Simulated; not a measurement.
Run report: HCl, single-point calculation

The run: single-point calculation of HCl. Method and program: RKS r2SCAN-D4/def2-TZVPP.

The geometry comes from this level: PBE0-D4/def2-TZVP.

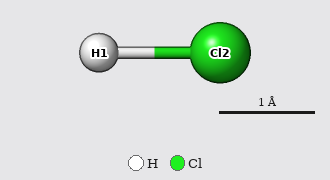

Fig. 1: The input geometry (ball-and-stick view, seen on its broad side; atoms are numbered from 1 in the order of the input). Bond lengths as drawn: Cl–H 1.28 Å.

## Key numbers

```json
{"quantity": "outcome", "value": "converged"}
{"quantity": "total energy", "value": "−12538.6235 eV"}
{"quantity": "mean-field energy", "value": "−12538.6223 eV"}
{"quantity": "dispersion energy", "value": "−0.0013 eV"}
{"quantity": "SCF solution under orbital rotations", "value": "stable"}
{"quantity": "hardware", "value": "2 threads of Arm Neoverse V2, 23 GiB of memory available, shared host"}
{"quantity": "peak memory", "value": "0.42 GiB"}
```

## The input
```yaml
crystal:
  periodic: [false, false, false]
  atoms:
    - {symbol: H, position_ang: [1.435006, -2.445459, -0.563169]}
    - {symbol: Cl, position_ang: [0.437562, -2.196851, -1.323960]}
basis:
  gaussian: {orbitals: def2-TZVPP}
hamiltonian: {xc: r2scan, dispersion: d4}
```

Run as:
```bash
dft run in.yaml --threads 2 --pin off --events-out ev --progress --plain --max-ram 4352MiB
```

## The program's output
```
Functional definition: r2SCAN
  name "r2SCAN"
  cite "Furness, Kaplan, Ning, Perdew & Sun, J. Phys. Chem. Lett. 11, 8208 (2020) doi:10.1021/acs.jpclett.0c02405"
  cite "Furness, Kaplan, Ning, Perdew & Sun, J. Phys. Chem. Lett. 11, 9248 (2020) doi:10.1021/acs.jpclett.0c03077"
  parent r2scan
  parameter k0 = 0.174
  parameter k1 = 0.065
  parameter a1 = 4.9479
  exchange = r2scan_x(k0 = k0, k1 = k1, a1 = a1)
  correlation = r2scan_c
353 factors; their error is unknown
mean field evaluation 1: about -12538.3825 eV, gradient 1.0e1 eV
mean field evaluation 2: about -12538.4462 eV, gradient 1.0e1 eV
mean field evaluation 4: about -12538.6310 eV, gradient 2.1e-1 eV
mean field evaluation 8: about -12538.6222 eV, gradient 6.4e-4 eV
mean field -12538.62224982 eV, -460.7858686975 hartree, gradient 3.2e-5 eV, S^2 0.000000; 0 other end points of the search recorded, 0 dependent functions left out
reference -12538.62225515 eV, -460.7858688934 hartree; 9, 9 occupied and 47, 47 virtual orbitals, 353 factors
Total energy: -12538.62352110 eV, -460.7859154162 hartree
```

Time and hardware: the r2SCAN-D4/def2-TZVPP run behind this (2 atoms in its input) took 0.5 s (wall time) on 2 threads of Arm Neoverse V2. The machine was shared, and the program was a development build.
